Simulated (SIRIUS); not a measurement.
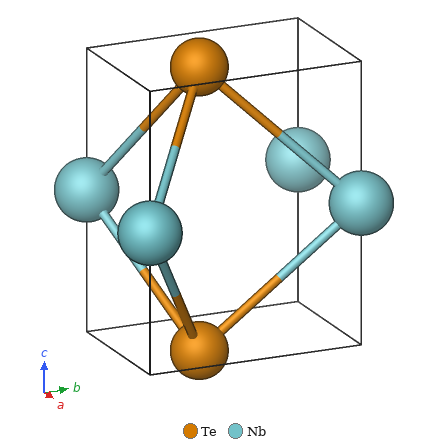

System: NbTe, space group P-6m2 (No. 187). The picture shows the conventional cell.

Structure:
```
Te Nb
1.0
     3.70297    0.00000    0.00000
    -1.85149    3.20687    0.00000
     0.00000    0.00000    3.69421
Te Nb
1 1
Direct
  0.66667 0.33333 0.00000
  0.00000 0.00000 0.50000
```

How it was computed, with SIRIUS 7.12.0: all-electron LAPW DFT, no spin polarisation; energies at scaled volumes of the given cell, shape and fractions fixed, counted from the fit's minimum, third-order Birch-Murnaghan fit. Level: PBEsol.

| setting | value |
| --- | --- |
| k mesh | 8×8×7 |
| occupations | Fermi–Dirac |
| smearing width | 0.05 eV |
| potentials | all electron FP LAPW |
| program settings | basis apw+lo standard, gk cutoff 3.46 1/bohr, pw cutoff 20 1/bohr |

Describe the result: the energy against volume. The volume takes the values 20.62, 21.06, 21.50, 21.93, 22.37, 22.81, 23.25 Å³/atom.

A third-order Birch–Murnaghan fit gives V0 = 21.01 Å³/atom, B0 = 138 GPa and B′ = 5.0. The energy is 3.34 meV/atom at volume 20.62 Å³/atom and 83.65 meV/atom at 23.25 Å³/atom; the lowest computed point is at volume 21.06 Å³/atom (−0.02 meV/atom), and no other minimum shows.

| volume (Å³/atom) | energy (meV/atom) |
| --- | --- |
| 20.62 | 3.34 |
| 21.06 | −0.02 |
| 21.50 | 4.58 |
| 21.93 | 16.00 |
| 22.37 | 33.37 |
| 22.81 | 56.13 |
| 23.25 | 83.65 |

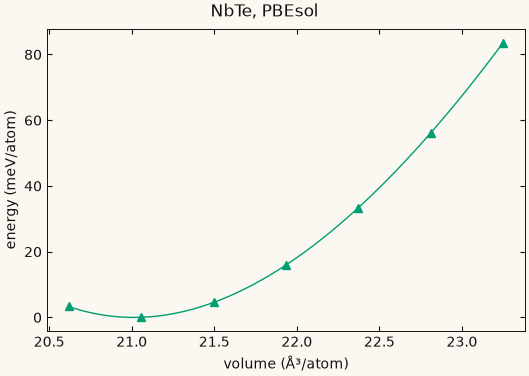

Caveats: shape and atomic fractions are frozen while scaling, which makes layered, chain and framework solids too stiff.

Time and hardware: the PBEsol equation of state behind this (2 atoms in its input) took 7.8 min of wall time on one thread of Arm Neoverse V1. The host was shared with other jobs.
